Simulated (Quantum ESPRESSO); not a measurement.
## YbNi₂: band-structure run (part 1 of 3)

The run: band-structure run of YbNi₂ (Fd-3m, 6 atoms in the cell). Method and program: Kohn-Sham DFT of a periodic cell, PBEsol, SSSP 1.3 efficiency PBE, spin-polarised (Quantum ESPRESSO 7.5).

The structure derives from an entry of the Crystallography Open Database.

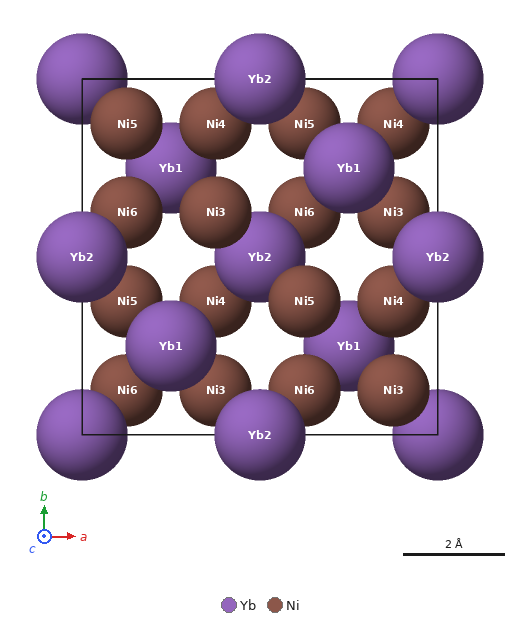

Figure 1. The structure (spheres-only view of the cell 4 times as large as that of the calculation, set on its symmetry axes, along the c axis; atoms are numbered from 1 in the order of the input).

**Input file**
```
&CONTROL
  calculation = 'scf'
  prefix = 'pwscf'
  outdir = './tmp'
  pseudo_dir = './pseudo'
  tprnfor = .true.
  tstress = .true.
  disk_io = 'low'
/
&SYSTEM
  ibrav = 0
  A = 5.01975104
  nat = 6
  ntyp = 2
  ecutwfc = 55
  ecutrho = 440
  nbnd = 79
  input_dft = 'pbesol'
  occupations = 'smearing'
  smearing = 'fd'
  degauss = 0.00367493
  nspin = 2
  starting_magnetization(1) = 0.0417
  starting_magnetization(2) = 0.0556
/
&ELECTRONS
  conv_thr = 1.2d-09
  electron_maxstep = 120
  mixing_beta = 0.3
/
ATOMIC_SPECIES
Yb   173.0540 Yb.paw.z_24.atompaw.wentzcovitch.v1.2.upf
Ni    58.6934 ni_pbe_v1.4.uspp.F.UPF
CELL_PARAMETERS alat
   0.0000000000    0.7071067811    0.7071067811
   0.7071067811    0.0000000000    0.7071067811
   0.7071067811    0.7071067811    0.0000000000
ATOMIC_POSITIONS alat
Yb     1.0606601717    1.0606601717    1.0606601717
Yb     0.7071067811    0.7071067811    0.7071067811
Ni     0.5303300859    0.1767766953    0.5303300859
Ni     0.5303300859    0.5303300859    0.1767766953
Ni     0.1767766953    0.5303300859    0.5303300859
Ni     0.1767766953    0.1767766953    0.1767766953
K_POINTS automatic
7 7 7 0 0 0
```

**File bands.in**
```
&CONTROL
  calculation = 'bands'
  prefix = 'pwscf'
  outdir = './tmp'
  pseudo_dir = './pseudo'
  disk_io = 'low'
  verbosity = 'high'
/
&SYSTEM
  ibrav = 0
  A = 5.01975104
  nat = 6
  ntyp = 2
  ecutwfc = 55
  ecutrho = 440
  nbnd = 79
  input_dft = 'pbesol'
  occupations = 'smearing'
  smearing = 'fd'
  degauss = 0.00367493
  nspin = 2
  starting_magnetization(1) = 0.0417
  starting_magnetization(2) = 0.0556
/
&ELECTRONS
  conv_thr = 1d-08
  electron_maxstep = 120
  mixing_beta = 0.3
  diago_full_acc = .true.
/
ATOMIC_SPECIES
Yb   173.0540 Yb.paw.z_24.atompaw.wentzcovitch.v1.2.upf
Ni    58.6934 ni_pbe_v1.4.uspp.F.UPF
CELL_PARAMETERS alat
   0.0000000000    0.7071067811    0.7071067811
   0.7071067811    0.0000000000    0.7071067811
   0.7071067811    0.7071067811    0.0000000000
ATOMIC_POSITIONS alat
Yb     1.0606601717    1.0606601717    1.0606601717
Yb     0.7071067811    0.7071067811    0.7071067811
Ni     0.5303300859    0.1767766953    0.5303300859
Ni     0.5303300859    0.5303300859    0.1767766953
Ni     0.1767766953    0.5303300859    0.5303300859
Ni     0.1767766953    0.1767766953    0.1767766953
K_POINTS crystal
60
 0.0000000000  0.0000000000  0.0000000000 1
 0.0625000000  0.0000000000  0.0625000000 1
 0.1250000000  0.0000000000  0.1250000000 1
 0.1875000000  0.0000000000  0.1875000000 1
 0.2500000000  0.0000000000  0.2500000000 1
 0.3125000000  0.0000000000  0.3125000000 1
 0.3750000000  0.0000000000  0.3750000000 1
 0.4375000000  0.0000000000  0.4375000000 1
 0.5000000000  0.0000000000  0.5000000000 1
 0.5000000000  0.0625000000  0.5625000000 1
 0.5000000000  0.1250000000  0.6250000000 1
 0.5000000000  0.1875000000  0.6875000000 1
 0.5000000000  0.2500000000  0.7500000000 1
 0.4375000000  0.3125000000  0.7500000000 1
 0.3750000000  0.3750000000  0.7500000000 1
 0.3375000000  0.3375000000  0.6750000000 1
 0.3000000000  0.3000000000  0.6000000000 1
 0.2625000000  0.2625000000  0.5250000000 1
 0.2250000000  0.2250000000  0.4500000000 1
 0.1875000000  0.1875000000  0.3750000000 1
 0.1500000000  0.1500000000  0.3000000000 1
 0.1125000000  0.1125000000  0.2250000000 1
 0.0750000000  0.0750000000  0.1500000000 1
 0.0375000000  0.0375000000  0.0750000000 1
 0.0000000000  0.0000000000  0.0000000000 1
 0.0625000000  0.0625000000  0.0625000000 1
 0.1250000000  0.1250000000  0.1250000000 1
 0.1875000000  0.1875000000  0.1875000000 1
 0.2500000000  0.2500000000  0.2500000000 1
 0.3125000000  0.3125000000  0.3125000000 1
 0.3750000000  0.3750000000  0.3750000000 1
 0.4375000000  0.4375000000  0.4375000000 1
 0.5000000000  0.5000000000  0.5000000000 1
 0.5250000000  0.4500000000  0.5250000000 1
 0.5500000000  0.4000000000  0.5500000000 1
 0.5750000000  0.3500000000  0.5750000000 1
 0.6000000000  0.3000000000  0.6000000000 1
 0.6250000000  0.2500000000  0.6250000000 1
 0.5833333333  0.2500000000  0.6666666667 1
 0.5416666667  0.2500000000  0.7083333333 1
 0.5000000000  0.2500000000  0.7500000000 1
 0.5000000000  0.2857142857  0.7142857143 1
 0.5000000000  0.3214285714  0.6785714286 1
 0.5000000000  0.3571428571  0.6428571429 1
 0.5000000000  0.3928571429  0.6071428571 1
 0.5000000000  0.4285714286  0.5714285714 1
 0.5000000000  0.4642857143  0.5357142857 1
 0.5000000000  0.5000000000  0.5000000000 1
 0.4821428571  0.4821428571  0.5357142857 1
 0.4642857143  0.4642857143  0.5714285714 1
 0.4464285714  0.4464285714  0.6071428571 1
 0.4285714286  0.4285714286  0.6428571429 1
 0.4107142857  0.4107142857  0.6785714286 1
 0.3928571429  0.3928571429  0.7142857143 1
 0.3750000000  0.3750000000  0.7500000000 1
 0.6250000000  0.2500000000  0.6250000000 1
 0.5937500000  0.1875000000  0.5937500000 1
 0.5625000000  0.1250000000  0.5625000000 1
 0.5312500000  0.0625000000  0.5312500000 1
 0.5000000000  0.0000000000  0.5000000000 1
```

Run as:
```bash
OMP_NUM_THREADS=1 mpirun -n 2 pw.x -nk 2 -in pw.in > pw.out
OMP_NUM_THREADS=1 mpirun -n 2 pw.x -nk 2 -in bands.in > bands.out
```

**Output**
```
This program is part of the open-source Quantum ESPRESSO suite
     for quantum simulation of materials; please cite
         "P. Giannozzi et al., J. Phys.:Condens. Matter 21 395502 (2009);
         "P. Giannozzi et al., J. Phys.:Condens. Matter 29 465901 (2017);
         "P. Giannozzi et al., J. Chem. Phys. 152 154105 (2020);
          URL
     in publications or presentations arising from this work. More details at

     file Yb.paw.z_24.atompaw.wentzcovitch.v1.2.upf: wavefunction(s)  6S 0P 5D 0D 4F 0F renormalized

     IMPORTANT: XC functional enforced from input :
     Exchange-correlation= PBESOL
                           (   1   4  10   8   0   0   0)
     Any further DFT definition will be discarded
     Please, verify this is what you really want

     Message from routine setup:
     using ibrav=0 with symmetry is DISCOURAGED, use correct ibrav instead

     K-points division:     npool     =       2
     Subspace diagonalization in iterative solution of the eigenvalue problem:
     a serial algorithm will be used

     G-vector sticks info
     --------------------
     sticks:   dense  smooth     PW     G-vecs:    dense   smooth      PW
     Sum        2725    1369    397                94137    33223    5161

     Using Slab Decomposition

     bravais-lattice index     =            0
     lattice parameter (alat)  =       9.4860  a.u.
     unit-cell volume          =     603.5707 (a.u.)^3
     number of atoms/cell      =            6
     number of atomic types    =            2
     number of electrons       =       120.00
     number of Kohn-Sham states=           79
     kinetic-energy cutoff     =      55.0000  Ry
     charge density cutoff     =     440.0000  Ry
     scf convergence threshold =      1.2E-09
     mixing beta               =       0.3000
     number of iterations used =            8  plain     mixing
     Exchange-correlation= PBESOL
                           (   1   4  10   8   0   0   0)

     celldm(1)=   9.485955  celldm(2)=   0.000000  celldm(3)=   0.000000
     celldm(4)=   0.000000  celldm(5)=   0.000000  celldm(6)=   0.000000

     crystal axes: (cart. coord. in units of alat)
               a(1) = (   0.000000   0.707107   0.707107 )
               a(2) = (   0.707107   0.000000   0.707107 )
               a(3) = (   0.707107   0.707107   0.000000 )

     reciprocal axes: (cart. coord. in units 2 pi/alat)
               b(1) = ( -0.707107  0.707107  0.707107 )
               b(2) = (  0.707107 -0.707107  0.707107 )
               b(3) = (  0.707107  0.707107 -0.707107 )

     PseudoPot. # 1 for Yb read from file:
     Yb.paw.z_24.atompaw.wentzcovitch.v1.2.upf
     Pseudo is Projector augmented-wave + core cor, Zval = 24.0
     Generated using ATOMPAW code
     Shape of augmentation charge: BESSEL
     Using radial grid of 1117 points,  8 beta functions with:
                l(1) =   0
                l(2) =   0
                l(3) =   1
                l(4) =   1
                l(5) =   2
                l(6) =   2
                l(7) =   3
                l(8) =   3
     Q(r) pseudized with 0 coefficients

     PseudoPot. # 2 for Ni read from file:
     ni_pbe_v1.4.uspp.F.UPF
     Pseudo is Ultrasoft + core correction, Zval = 18.0
     Generated by new atomic code, or converted to UPF format
     Using radial grid of  865 points,  6 beta functions with:
                l(1) =   0
                l(2) =   0
                l(3) =   1
                l(4) =   1
                l(5) =   2
                l(6) =   2
     Q(r) pseudized with 10 coefficients,  rinner =    0.980   0.980   0.980
                                                       0.980   0.980

     atomic species   valence    mass     pseudopotential
     Yb               24.00   173.05400     Yb( 1.00)
     Ni               18.00    58.69340     Ni( 1.00)

     Starting magnetic structure
     atomic species   magnetization
     Yb              0.042
     Ni              0.056

     48 Sym. Ops., with inversion, found (24 have fractional translation)

   Cartesian axes

     site n.     atom                  positions (alat units)
         1        Yb     tau(   1) = (   1.0606602   1.0606602   1.0606602  )
         2        Yb     tau(   2) = (   0.7071068   0.7071068   0.7071068  )
         3        Ni     tau(   3) = (   0.5303301   0.1767767   0.5303301  )
         4        Ni     tau(   4) = (   0.5303301   0.5303301   0.1767767  )
         5        Ni     tau(   5) = (   0.1767767   0.5303301   0.5303301  )
         6        Ni     tau(   6) = (   0.1767767   0.1767767   0.1767767  )

     number of k points=    20  Fermi-Dirac smearing, width (Ry)=  0.0037
                       cart. coord. in units 2pi/alat
        k(    1) = (   0.0000000   0.0000000   0.0000000), wk =   0.0029155
        k(    2) = (   0.1010153   0.1010153  -0.1010153), wk =   0.0233236
        k(    3) = (   0.2020305   0.2020305  -0.2020305), wk =   0.0233236
        k(    4) = (   0.3030458   0.3030458  -0.3030458), wk =   0.0233236
        k(    5) = (   0.2020305  -0.0000000   0.0000000), wk =   0.0174927
        k(    6) = (   0.3030458   0.1010153  -0.1010153), wk =   0.0699708
        k(    7) = (   0.4040610   0.2020305  -0.2020305), wk =   0.0699708
        k(    8) = (  -0.2020305  -0.4040610   0.4040610), wk =   0.0699708
        k(    9) = (  -0.1010153  -0.3030458   0.3030458), wk =   0.0699708
        k(   10) = (  -0.0000000  -0.2020305   0.2020305), wk =   0.0349854
        k(   11) = (   0.4040610  -0.0000000   0.0000000), wk =   0.0174927
        k(   12) = (   0.5050763   0.1010153  -0.1010153), wk =   0.0699708
        k(   13) = (  -0.1010153  -0.5050763   0.5050763), wk =   0.0699708
        k(   14) = (   0.0000000  -0.4040610   0.4040610), wk =   0.0349854
        k(   15) = (   0.6060915   0.0000000  -0.0000000), wk =   0.0174927
        k(   16) = (  -0.0000000  -0.6060915   0.6060915), wk =   0.0349854
        k(   17) = (   0.4040610   0.2020305  -0.0000000), wk =   0.0699708
        k(   18) = (  -0.2020305  -0.4040610   0.6060915), wk =   0.1399417
        k(   19) = (  -0.1010153  -0.5050763   0.7071068), wk =   0.0699708
        k(   20) = (  -0.0000000  -0.4040610   0.6060915), wk =   0.0699708

     Dense  grid:    94137 G-vectors     FFT dimensions: (  64,  64,  64)

     Smooth grid:    33223 G-vectors     FFT dimensions: (  48,  48,  48)

     Check: negative core charge=   -0.000009
     Generating pointlists ...
     new r_m :   0.2418 (alat units)  2.2942 (a.u.) for type    1
     new r_m :   0.2062 (alat units)  1.9565 (a.u.) for type    2

     Initial potential from superposition of free atoms

     starting charge     111.9920, renormalised to     120.0000
     Starting wfcs are  116 randomized atomic wfcs
     Checking if some PAW data can be deallocated...

     Self-consistent Calculation

     iteration #  1     ecut=    55.00 Ry     beta= 0.30
     Davidson diagonalization with overlap
     ethr =  1.00E-02,  avg # of iterations =  3.8

     total energy              =   -3227.44531434 Ry
     estimated scf accuracy    <     248.84474377 Ry

     total magnetization       =     0.96 Bohr mag/cell
     absolute magnetization    =     1.04 Bohr mag/cell

     iteration #  2     ecut=    55.00 Ry     beta= 0.30
     Davidson diagonalization with overlap
     ethr =  1.00E-02,  avg # of iterations =  8.7

     total energy              =   -3365.03881420 Ry
     estimated scf accuracy    <     382.37337627 Ry

     total magnetization       =     1.09 Bohr mag/cell
     absolute magnetization    =     1.12 Bohr mag/cell

     iteration #  3     ecut=    55.00 Ry     beta= 0.30
     Davidson diagonalization with overlap
     ethr =  1.00E-02,  avg # of iterations =  6.0

     total energy              =   -3384.06077401 Ry
     estimated scf accuracy    <      33.04716620 Ry

     total magnetization       =     0.16 Bohr mag/cell
     absolute magnetization    =     0.29 Bohr mag/cell

     iteration #  4     ecut=    55.00 Ry     beta= 0.30
     Davidson diagonalization with overlap
     ethr =  1.00E-02,  avg # of iterations =  2.0

     total energy              =   -3390.20074911 Ry
     estimated scf accuracy    <      12.26688513 Ry

     total magnetization       =     2.11 Bohr mag/cell
     absolute magnetization    =     2.51 Bohr mag/cell

     iteration #  5     ecut=    55.00 Ry     beta= 0.30
     Davidson diagonalization with overlap
     ethr =  1.00E-02,  avg # of iterations =  1.0

     total energy              =   -3374.04874926 Ry
     estimated scf accuracy    <      17.94127199 Ry

     total magnetization       =     2.53 Bohr mag/cell
     absolute magnetization    =     2.82 Bohr mag/cell

     iteration #  6     ecut=    55.00 Ry     beta= 0.30
     Davidson diagonalization with overlap
     ethr =  1.00E-02,  avg # of iterations =  2.0

     total energy              =   -3374.12662753 Ry
     estimated scf accuracy    <      32.77578104 Ry

     total magnetization       =     2.66 Bohr mag/cell
     absolute magnetization    =     2.83 Bohr mag/cell

     iteration #  7     ecut=    55.00 Ry     beta= 0.30
     Davidson diagonalization with overlap
     ethr =  1.00E-02,  avg # of iterations =  3.8

     total energy              =   -3388.49445900 Ry
     estimated scf accuracy    <     202.49659614 Ry

     total magnetization       =     0.05 Bohr mag/cell
     absolute magnetization    =     0.27 Bohr mag/cell

     iteration #  8     ecut=    55.00 Ry     beta= 0.30
     Davidson diagonalization with overlap
     ethr =  1.00E-02,  avg # of iterations =  2.0

     total energy              =   -3379.17968780 Ry
     estimated scf accuracy    <     168.09050977 Ry

     total magnetization       =     0.07 Bohr mag/cell
     absolute magnetization    =     0.27 Bohr mag/cell

     iteration #  9     ecut=    55.00 Ry     beta= 0.30
     Davidson diagonalization with overlap
     ethr =  1.00E-02,  avg # of iterations =  2.9

     total energy              =   -3366.87385618 Ry
     estimated scf accuracy    <      75.90968964 Ry

     total magnetization       =     0.49 Bohr mag/cell
     absolute magnetization    =     0.72 Bohr mag/cell

     iteration # 10     ecut=    55.00 Ry     beta= 0.30
     Davidson diagonalization with overlap
     ethr =  1.00E-02,  avg # of iterations =  3.0

     total energy              =   -3376.17592559 Ry
     estimated scf accuracy    <       2.22601193 Ry

     total magnetization       =     1.44 Bohr mag/cell
     absolute magnetization    =     1.89 Bohr mag/cell

[... 54 further cycles ...]
     iteration # 65     ecut=    55.00 Ry     beta= 0.30
     Davidson diagonalization with overlap
     ethr =  1.36E-09,  avg # of iterations =  4.1

     total energy              =   -3376.75647974 Ry
     estimated scf accuracy    <       0.00000088 Ry

     total magnetization       =    -0.12 Bohr mag/cell
     absolute magnetization    =     0.15 Bohr mag/cell

     iteration # 66     ecut=    55.00 Ry     beta= 0.30
     Davidson diagonalization with overlap
     ethr =  7.37E-10,  avg # of iterations =  3.0

     total energy              =   -3376.75649076 Ry
     estimated scf accuracy    <       0.00000233 Ry

     total magnetization       =    -0.07 Bohr mag/cell
     absolute magnetization    =     0.08 Bohr mag/cell

     iteration # 67     ecut=    55.00 Ry     beta= 0.30
     Davidson diagonalization with overlap
     ethr =  7.37E-10,  avg # of iterations =  1.5

     total energy              =   -3376.75631520 Ry
     estimated scf accuracy    <       0.00000043 Ry

     total magnetization       =    -0.08 Bohr mag/cell
     absolute magnetization    =     0.10 Bohr mag/cell

     iteration # 68     ecut=    55.00 Ry     beta= 0.30
     Davidson diagonalization with overlap
     ethr =  3.59E-10,  avg # of iterations =  4.9

     total energy              =   -3376.75642297 Ry
     estimated scf accuracy    <       0.00002935 Ry

     total magnetization       =     0.13 Bohr mag/cell
     absolute magnetization    =     0.15 Bohr mag/cell

     iteration # 69     ecut=    55.00 Ry     beta= 0.30
     Davidson diagonalization with overlap
     ethr =  3.59E-10,  avg # of iterations =  4.3

     total energy              =   -3376.75648857 Ry
     estimated scf accuracy    <       0.00000552 Ry

     total magnetization       =    -0.00 Bohr mag/cell
     absolute magnetization    =     0.01 Bohr mag/cell

     iteration # 70     ecut=    55.00 Ry     beta= 0.30
     Davidson diagonalization with overlap
     ethr =  3.59E-10,  avg # of iterations =  2.2

     total energy              =   -3376.75648977 Ry
     estimated scf accuracy    <       0.00000001 Ry

     total magnetization       =     0.01 Bohr mag/cell
     absolute magnetization    =     0.02 Bohr mag/cell

     iteration # 71     ecut=    55.00 Ry     beta= 0.30
     Davidson diagonalization with overlap
     ethr =  1.05E-11,  avg # of iterations =  2.5

     total energy              =   -3376.75648943 Ry
     estimated scf accuracy    <       0.00000037 Ry

     total magnetization       =     0.01 Bohr mag/cell
     absolute magnetization    =     0.01 Bohr mag/cell

     iteration # 72     ecut=    55.00 Ry     beta= 0.30
     Davidson diagonalization with overlap
     ethr =  1.05E-11,  avg # of iterations =  3.2

     total energy              =   -3376.75648979 Ry
     estimated scf accuracy    <       0.00000015 Ry

     total magnetization       =     0.00 Bohr mag/cell
     absolute magnetization    =     0.00 Bohr mag/cell
```

The PBEsol band structure behind this (6 atoms in its input) needed 27 min on 2 MPI ranks of Arm Neoverse V2. The host was shared, so the time is rough.
